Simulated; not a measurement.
# How much light AlN reflects

AlN in the hexagonal space group P6₃mc; a = 3.113 Å and c = 4.981 Å. The response was computed with PBE, from independent transitions between the bands, on a mesh of 9 × 9 × 5 k-points, with Gaussian lines of 0.25 eV full width. The curve follows from the dielectric function for the field along the optic axis.

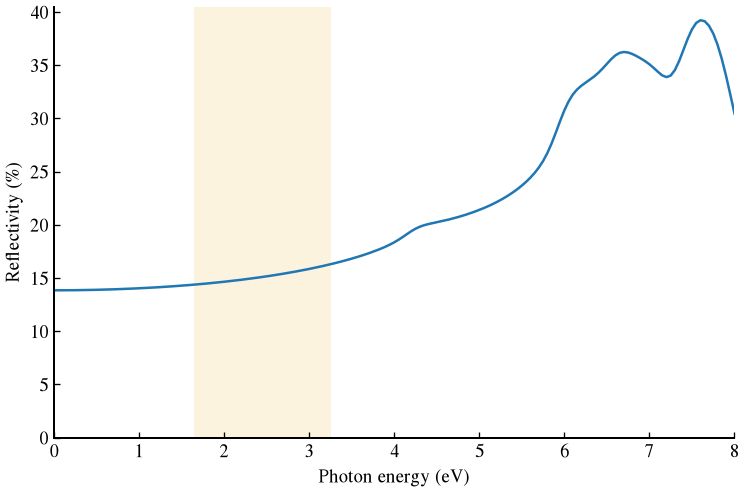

At normal incidence a surface in air reflects 14.6 % of light of 2.0 eV. In the range shown reflectivity peaks at 7.6 eV with 39 %. Visible light is shaded. All of it lies below the calculated gap, so a perfect crystal would be colourless at this level.

Small bumps, above all near the onset, can be left over from the k-mesh. Excitons, which would raise the index near the gap, are left out. Local fields are left out too. Since PBE tends to underestimate gaps, a measured index is probably lower.

Run time: 11 s on 4 threads of Arm Neoverse V2, shared host (SCF and optical response, PBE, AlN, 4 atoms, k-mesh 8×8×5, cutoff 420 eV, dense mesh 9×9×5).
